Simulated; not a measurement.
## Be₃Fe: single-point calculation

Be₃Fe (4 atoms in the cell), computed with DFT r2SCAN, scalar-relativistic, plane waves, PAW, spin-polarised.

The structure derives from a Materials Project entry. Figures and captions count atoms from 1; the log counts them from 0 in places.

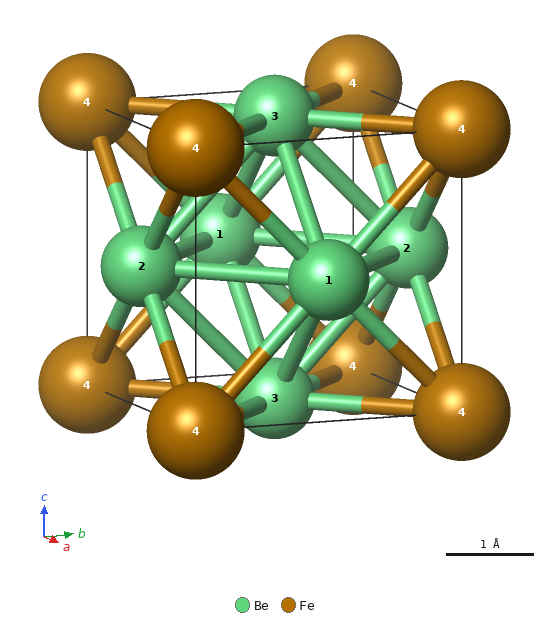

*The structure (ball-and-stick view of the cell of the calculation, seen slightly off an axis; atoms are numbered from 1 in the order of the input). An atom can appear more than once, as a periodic image.*

Near neighbours in the periodic cell (some may lie outside the picture): Be has 8 Be at 2.34 Å and 4 Fe at 2.34 Å; Fe has 12 Be at 2.34 Å.

Input
```yaml
crystal:
  lattice:
    - [3.3025270602, 0.0, 0.0]
    - [0.0, 3.3025270602, 0.0]
    - [0.0, 0.0, 3.3025270602]
  atoms:
    - { symbol: Be, position: [0.0, 0.5, 0.5], spin: -0.04 }
    - { symbol: Be, position: [0.5, 0.0, 0.5], spin: -0.04 }
    - { symbol: Be, position: [0.5, 0.5, 0.0], spin: -0.04 }
    - { symbol: Fe, position: [0.0, 0.0, 0.0], spin: 1.85 }
magnetization:
  spin_polarized: true
basis:
  ecutwfc: 500
  fft_grid_basis: typed
kpoints:
  mp_grid: { grid: [10, 10, 10] }
hamiltonian:
  xc: r2scan
  pseudopotentials: { kind: paw }
scf:
  occupations: { method: gaussian, width: 0.05 }
output:
  forces: true
  stress: true
  eigenvalues: true
  bader: true
  write_density: true
  volumetric_format: npy
  populations: true
  elf: true
```

Run as:
```bash
dft run input.yaml --threads 2 --pin off --max-ram 4096MiB --backend cpu --events-out ev --progress --plain --runs-dir out
```

Output
```
Engine: dft, aarch64-unknown-linux-gnu
Pseudopotentials: kind: paw
Pseudopotential: Be, paw, valence charge 2, recommended cutoff 500 eV (meta_gga), Be.paw
Pseudopotential: Fe, paw, valence charge 16, recommended cutoff 500 eV (meta_gga), Fe.paw
Functional definition: r2SCAN
  parameter k0 = 0.174
  parameter k1 = 0.065
  parameter a1 = 4.9479
  exchange = r2scan_x(k0 = k0, k1 = k1, a1 = a1)
  correlation = r2scan_c
Crystal: 4 atoms, lattice volume = 36.020 Å³
Basis set: ecut = 500 eV, 925 PW (Γ), exchange–correlation on 100×100×100 points (64 copies of the dense FFT grid, shifted against one another)
Bands: 16, of which v1, the nominal top of the filled ones, is band 11 counted from 1 (10 counted from 0)
Symmetry: 48 space group operations
Space group: Pm-3m (ITA 221), of the structure as read, at distance tolerance 3.3e-5 Å
Magnetic group: BNS 221.92 (UNI 1594), of the structure as read, at distance tolerance 3.3e-5 Å
k-points: 56 of 1000
Non-local potential: Be, projectors of the file, l = 0: 2, l = 1: 2, l = 2: 1
Non-local potential: Fe, projectors of the file, l = 0: 3, l = 1: 2, l = 2: 3, l = 3: 1
PAW form: soft (Blöchl's): semilocal exchange-correlation on the pseudo side does not see the compensation charge
PAW frozen core: Be, regenerated for the run's functional (the file was generated under x = pbe(κ = 0.804, μ = 0.2195149727645171), c = pbe(β = 0.06672455060314922))
PAW frozen core: Fe, regenerated for the run's functional (the file was generated under x = pbe(κ = 0.804, μ = 0.2195149727645171), c = pbe(β = 0.06672455060314922))
PAW one-centre angular grid: Be, 302 points (default); XC on 255 of its mesh's 2635 points in the sphere
PAW one-centre angular grid: Fe, 590 points (default); XC on 160 Gauss nodes
Initial density: superposition of atomic densities (chi_scale 0.1, normalization cell)
Starting moments: Σ|m| = 1.97 μB on 4 of 4 sites
Initial wavefunctions: pseudopotential atomic-orbital guess
Functional: x = r2scan, c = r2scan; τ floored in thin density (d = 2e-4 eV/Å³)
SCF iter   1: F=—  HF=-4766.410678 eV  |F-HF|=—  |Δ(HF+E_count)|=         —  Δρ=7.37e-2 (↑3.22e-2 ↓7.37e-2)  dr2=3.10e0  dr2_τ=3.03e-2  dr2_m=1.93e-1  M=1.860 μB ∫|m|=2.170 μB  β_m=1.00  ethr=3.10e-3  ⟨swp⟩=5.3  Hψ=8391  notcnv=0
Mixer restart at iter 1: flushing history
preconditioner: auto → none  [metal: Δε(μ)=0.012 eV  Ē_g=7.770 eV  σ=0.050 eV  W_gap=0.13  n_scr=6 (ndim 8)  ℏωp=23.2 eV  f_vac=0.000  D(μ)=1.83/eV (n_scr^D=18)  sad-step TF]
SCF iter   2: F=—  HF=-4765.440628 eV  |F-HF|=—  |Δ(HF+E_count)|=   9.70e-1  Δρ=1.70e-2 (↑7.90e-3 ↓1.70e-2)  dr2=9.46e-2  dr2_τ=4.50e-3  dr2_m=2.43e-2  M=1.833 μB ∫|m|=2.282 μB  β_m=1.00  ethr=3.10e-3  ⟨swp⟩=2.6  Hψ=4471  notcnv=0  defer=93  κ⁻¹=1.0e0(r=1)
SCF iter   3: F=—  HF=-4765.803532 eV  |F-HF|=—  |Δ(HF+E_count)|=         —  Δρ=1.64e-2 (↑1.64e-2 ↓9.02e-3)  dr2=5.35e-2  dr2_τ=7.95e-4  dr2_m=3.51e-2  M=1.939 μB ∫|m|=2.466 μB  β_m=1.00  ethr=4.30e-4  ⟨swp⟩=3.1  Hψ=3664  notcnv=0  defer=94
Mixer restart at iter 3: flushing history
SCF iter   4: F=—  HF=-4766.060362 eV  |F-HF|=—  |Δ(HF+E_count)|=   2.57e-1  Δρ=6.89e-3 (↑4.75e-3 ↓6.89e-3)  dr2=2.13e-2  dr2_τ=4.04e-4  dr2_m=1.44e-3  M=1.889 μB ∫|m|=2.460 μB  β_m=1.00  ethr=2.43e-4  ⟨swp⟩=3.1  Hψ=3409  notcnv=0  defer=93  κ⁻¹=1.0e0(r=1)
SCF iter   5: F=—  HF=-4766.254685 eV  |F-HF|=—  |Δ(HF+E_count)|=   1.94e-1  Δρ=6.27e-3 (↑3.65e-3 ↓6.27e-3)  dr2=1.96e-2  dr2_τ=2.64e-4  dr2_m=1.33e-3  M=1.853 μB ∫|m|=2.439 μB  β_m=1.00  ethr=9.67e-5  ⟨swp⟩=2.4  Hψ=4107  notcnv=0  defer=92  κ⁻¹=3.8e-2(r=2)
SCF iter   6: F=—  HF=-4766.364252 eV  |F-HF|=—  |Δ(HF+E_count)|=   1.10e-1  Δρ=4.57e-3 (↑2.79e-3 ↓4.57e-3)  dr2=1.00e-2  dr2_τ=1.59e-4  dr2_m=8.38e-4  M=1.836 μB ∫|m|=2.421 μB  β_m=1.00  ethr=8.92e-5  ⟨swp⟩=2.6  Hψ=3725  notcnv=0  defer=92  κ⁻¹=3.0e-2(r=3)
SCF iter   7: F=—  HF=-4766.494569 eV  |F-HF|=—  |Δ(HF+E_count)|=   1.30e-1  Δρ=2.98e-3 (↑1.13e-3 ↓2.98e-3)  dr2=5.51e-3  dr2_τ=1.73e-5  dr2_m=4.52e-4  M=1.788 μB ∫|m|=2.364 μB  β_m=1.00  ethr=4.56e-5  ⟨swp⟩=2.6  Hψ=3698  notcnv=0  defer=92  κ⁻¹=2.7e-3(r=4)
SCF iter   8: F=—  HF=-4766.505975 eV  |F-HF|=—  |Δ(HF+E_count)|=   1.14e-2  Δρ=7.45e-4 (↑4.39e-4 ↓7.45e-4)  dr2=2.41e-4  dr2_τ=2.78e-6  dr2_m=4.93e-5  M=1.777 μB ∫|m|=2.334 μB  β_m=1.00  ethr=2.50e-5  ⟨swp⟩=2.3  Hψ=3649  notcnv=0  defer=93  κ⁻¹=7.8e-4(r=5)
SCF iter   9: F=—  HF=-4766.507407 eV  |F-HF|=—  |Δ(HF+E_count)|=   1.43e-3  Δρ=3.07e-4 (↑1.77e-4 ↓3.07e-4)  dr2=1.90e-5  dr2_τ=4.08e-7  dr2_m=8.99e-6  M=1.773 μB ∫|m|=2.325 μB  β_m=1.00  ethr=1.09e-6  ⟨swp⟩=2.0  Hψ=3112  notcnv=0  defer=93  κ⁻¹=1.3e-4(r=6)
SCF iter  10: F=—  HF=-4766.507947 eV  |F-HF|=—  |Δ(HF+E_count)|=   5.39e-4  Δρ=1.39e-4 (↑1.39e-4 ↓8.72e-5)  dr2=2.51e-6  dr2_τ=5.82e-8  dr2_m=3.11e-6  M=1.770 μB ∫|m|=2.319 μB  β_m=1.00  ethr=8.64e-8  ⟨swp⟩=2.2  Hψ=3053  notcnv=0  defer=93  κ⁻¹=1.4e-5(r=7)
SCF iter  11: F=—  HF=-4766.508106 eV  |F-HF|=—  |Δ(HF+E_count)|=   1.60e-4  Δρ=1.11e-4 (↑1.11e-4 ↓4.85e-5)  dr2=1.26e-6  dr2_τ=1.52e-8  dr2_m=1.94e-6  M=1.769 μB ∫|m|=2.315 μB  β_m=1.00  ethr=1.14e-8  ⟨swp⟩=2.2  Hψ=3091  notcnv=0  defer=93  κ⁻¹=9.4e-7(r=8)
SCF iter  12: F=—  HF=-4766.508142 eV  |F-HF|=—  |Δ(HF+E_count)|=   3.54e-5  Δρ=5.55e-5 (↑5.55e-5 ↓1.67e-5)  dr2=4.98e-7  dr2_τ=5.80e-9  dr2_m=3.78e-7  M=1.768 μB ∫|m|=2.313 μB  β_m=1.00  ethr=5.71e-9  ⟨swp⟩=2.0  Hψ=3045  notcnv=0  defer=93  κ⁻¹=4.9e-6(r=8)
SCF iter  13: F=—  HF=-4766.508170 eV  |F-HF|=—  |Δ(HF+E_count)|=   2.84e-5  Δρ=2.18e-5 (↑2.18e-5 ↓9.57e-6)  dr2=4.77e-8  dr2_τ=1.19e-9  dr2_m=7.41e-8  M=1.768 μB ∫|m|=2.311 μB  β_m=1.00  ethr=2.27e-9  ⟨swp⟩=2.1  Hψ=3053  notcnv=0  defer=93  κ⁻¹=6.0e-7(r=8)
SCF iter  14: F=—  HF=-4766.508177 eV  |F-HF|=—  |Δ(HF+E_count)|=   7.17e-6  Δρ=4.85e-6 (↑4.63e-6 ↓4.85e-6)  dr2=2.70e-9  dr2_τ=1.49e-10  dr2_m=5.66e-9  M=1.767 μB ∫|m|=2.310 μB  β_m=1.00  ethr=2.17e-10  ⟨swp⟩=3.1  Hψ=3881  notcnv=0  defer=93  κ⁻¹=1.1e-7(r=8)
SCF iter  15: F=-4766.508178 eV  HF=-4766.508178 eV  |F-HF|=6.69e-8  |Δ(HF+E_count)|=   6.72e-7  Δρ=3.90e-6 (↑3.90e-6 ↓2.60e-6)  dr2=1.40e-8  dr2_τ=5.58e-11  dr2_m=1.65e-10  M=1.767 μB ∫|m|=2.310 μB  ethr=1.23e-11  ⟨swp⟩=4.0  Hψ=7614  notcnv=0
SCF 1 converged in 15 iterations: F = -4766.508178 eV  dr2 = 1.40e-8
  greatest PAW one-centre occupation: 1.003 electrons in one spin orbital (limit 2), on the Fe atom at site 3 (counted from 0), in its partial waves of l = 1
```

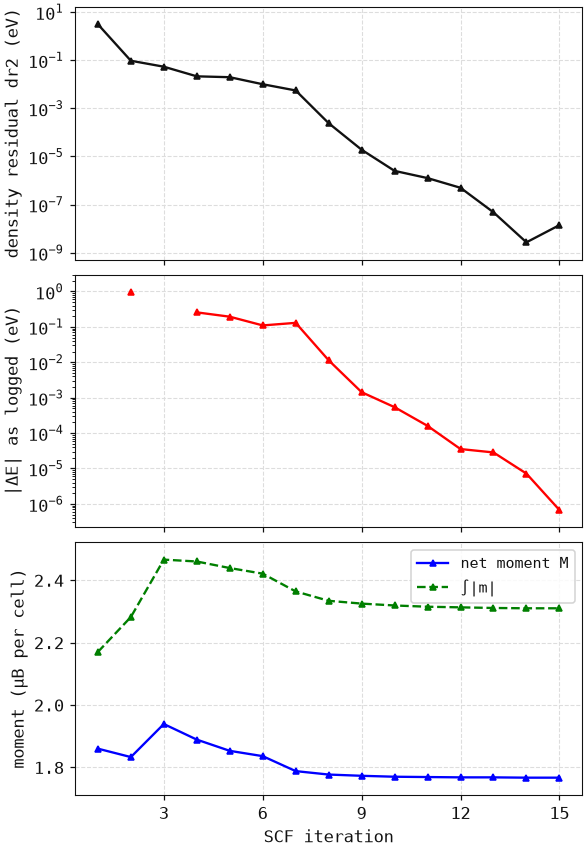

*Convergence of the self-consistent field: density residual dr2, size of the energy change and magnetic moment against the SCF iteration.*

The residual comes down, with one marked jump up, by a factor of about 5, at step 15. The net moment goes from 1.9 to 1.8 μB per cell.

```
this state was not tested for a lower state beside it, because the mixer in use, unlike msr1, does not test its closes by its own steps (another_mixer; see scf.mixing.algorithm and scf.lower_state_search)
SCF converged after 15 iterations
Magnetization: 1.7672 μB (11.8836 up, 10.1164 down)
Absolute magnetization: 2.3110 μB (∫|ρ↑−ρ↓|, with the PAW one-centre terms)
Spin contamination: 0.1397 ħ² per cell (⟨S²⟩ above its minimum at these occupations)
Per-site moments (μB) at R_I (Å): [(-0.05053295009695121, 0.9632862027192911), (-0.05053295009695125, 0.9632862027192911), (-0.05053295009695116, 0.9632862027192911), (1.9375408228845006, 0.9632862027192911)]
Free energy (F): -4766.508178 eV
Harris-Foulkes:  -4766.508178 eV  (|F-HF|=6.69e-8)
Internal energy: -4766.507292 eV  (E = F + TS)
E sigma→0 (E₀):  -4766.507735 eV
Entropy (-TS):   -0.000887 eV (-0.222 meV/atom)
Fermi energy:    10.766100 eV
--- Per-component energies (eV) ---
  E_band       = -321.965556
  E_kinetic    = 412.791646
  E_local      = -3074.632096  (includes V_loc(G=0)·N_el)
  E_nonlocal   = 232.566684
  E_hartree    = 1325.760775
  E_xc         = -170.099063
  E_vxc        = -235.530430  (∫ρ·V_xc dr)
  E_paw        = -1560.525325  (= ΣΔE_a)
  E_vpaw       = -323.761312  (= ΣTr[D̂ρ^β])
  E_aug_tail   = 0.000254  (compensation charges beyond the density's cutoff)
  E_vtau       = 15.086610  (kinetic-family band-sum trace: ∫τ·v_τ [+ j·A + Jᵃ·Aᵃ] dr)
  E_ewald      = -1932.044611
  E_core_change = -0.325556  (= ΣΔE_core)
  E_smearing   = -0.000887  (= −TS)
  E_closure    = 0.000000  (closes the sum)
  Σ components = -4766.508178   (vs F -4766.508178, Δ=0.00e0)
--- Forces (eV/Å), atoms counted from 1 ---
  atom   1  Be     0.00000000     0.00000000    -0.00000000
  atom   2  Be     0.00000000     0.00000000    -0.00000000
  atom   3  Be    -0.00000000     0.00000000     0.00000000
  atom   4  Fe    -0.00000000    -0.00000000    -0.00000000
  max |Σ_I F_I| component: 1.36e-30 eV/Å
--- Stress (GPa, compression-positive) ---
       -7.525692       0.000000       0.000000
        0.000000      -7.525692       0.000000
        0.000000       0.000000      -7.525692
  P = ⅓ Tr σ = -7.5257 GPa (-75.257 kbar)
--- Band table (eV; the first three rows and the last of 112) ---
  k-point 0 ↑: bands = ["-80.7853", "-45.4955", "-45.4955", "-45.4955", "0.1294", "6.9010", "6.9010", "8.8410", "8.8410", "8.8410", "10.2344", "10.2344", "10.2344", "16.3887", "18.3139", "18.3139"]
  k-point 1 ↑: bands = ["-80.7852", "-45.4966", "-45.4954", "-45.4954", "0.2530", "6.8287", "6.8955", "8.6168", "8.6168", "8.8470", "9.7332", "10.5862", "10.5862", "16.7745", "18.2921", "18.7054"]
  k-point 2 ↑: bands = ["-80.7851", "-45.4995", "-45.4951", "-45.4951", "0.6210", "6.4298", "6.8811", "8.2369", "8.2369", "8.8626", "8.9404", "11.3555", "11.3555", "16.9073", "18.2358", "19.5484"]
  k-point 55 ↓: bands = ["-77.8075", "-42.5770", "-42.5770", "-42.5770", "6.8586", "7.7288", "7.7288", "7.7288", "7.7432", "7.7432", "7.7432", "12.5126", "12.5126", "14.7046", "15.5303", "15.5303"]
--- Löwdin populations: 4 sites ---
  site symbol       q [e]    m [muB]
     0     Be      1.1636    -0.0105
     1     Be      1.1636    -0.0105
     2     Be      1.1636    -0.0105
     3     Fe     16.4598     1.9755
  spilling = 0.093157 (of n_electrons = 22.000000)
--- Bader charges: 4 sites ---
  site symbol  charge [e]  shift [e]    m [muB]
     0     Be      1.2058     0.0009    -0.0310
     1     Be      1.2058     0.0009    -0.0310
     2     Be      1.2058     0.0009    -0.0310
     3     Fe     -3.6175     0.0028     1.8601
  estimated error of the sums over rays = 6.1e-4 e
```

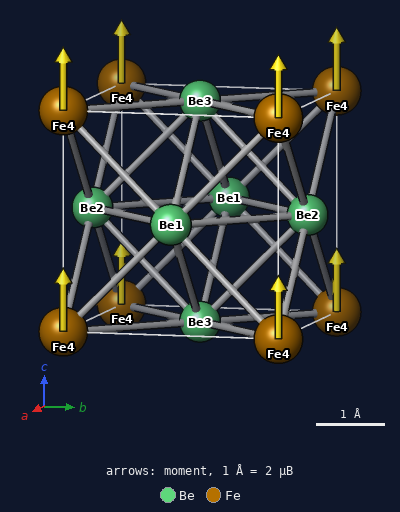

*Magnetic moments of the sites as yellow arrows (ball-and-stick view of the cell of the calculation, seen slightly off an axis; atoms are numbered from 1 in the order of the input); small moments hardly show. The run is collinear, so the axis drawn is arbitrary.*

Site moments: Fe4 (1.94 μB); all 3 Be atoms (−0.05 μB). They are counted near the atoms and needn't add up to the moment of the cell.

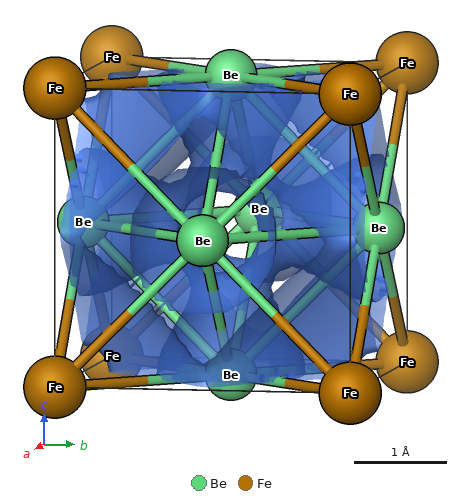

*Isosurface of the ELF at 0.5 (blue), seen at an oblique angle. Only the valence region is drawn (cores and ρ < 0.01 e/Å³ removed). Sticks mark near contacts. The outline is the cell set on symmetry axes.*

The ELF exceeds this value in one network that runs through the whole crystal, counted in one cell of 4 atoms. Along the contacts the grid gives the following. Be–Be (2.34 Å): the ELF peaks at about 0.60 between the atoms. Be–Fe (2.34 Å): the ELF is about 0.30 at the midpoint. In a PAW calculation such maps are meaningful between the atoms, not at the nuclei.

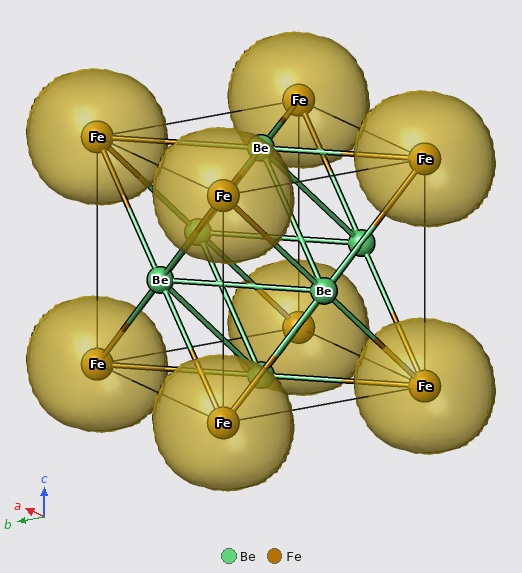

*Isosurface of the valence charge density (pseudo) at 0.5 e/Å³ (yellow), seen at an oblique angle. Sticks mark near contacts. The outline is the cell set on symmetry axes.*

At this value the density breaks into separate islands; it holds about 60 % of the electrons treated as valence (semicore included). It is pinched off along the Be–Be (2.34 Å) and Be–Fe (2.34 Å) contacts. On the grid the lowest density along these lines, outside the cores, is 0.25 e/Å³ (Be–Be, 2.34 Å) and 0.29 e/Å³ (Be–Fe, 2.34 Å).

Summary

```tsv
quantity	value
outcome	converged
space group (tolerance 0.01 Å)	Pm-3m (221)
electrons treated	22
free energy	−4766.5082 eV
Fermi energy	10.766 eV
gap on the k-point mesh	none (metallic)
net moment of the cell	1.77 μB
integrated absolute moment	2.31 μB
pressure	−7.53 GPa
largest force (length of the vector)	under 0.001 eV/Å
hardware	2 threads of Arm Neoverse N1, 98 GiB of memory available, shared host
wall time	43 s (CPU time 83 s)
peak memory	0.44 GiB
```

The program warns: the state was not tested for a lower one. The cell is under a tension of 7.5 GPa at this level, so it is not at its equilibrium volume.
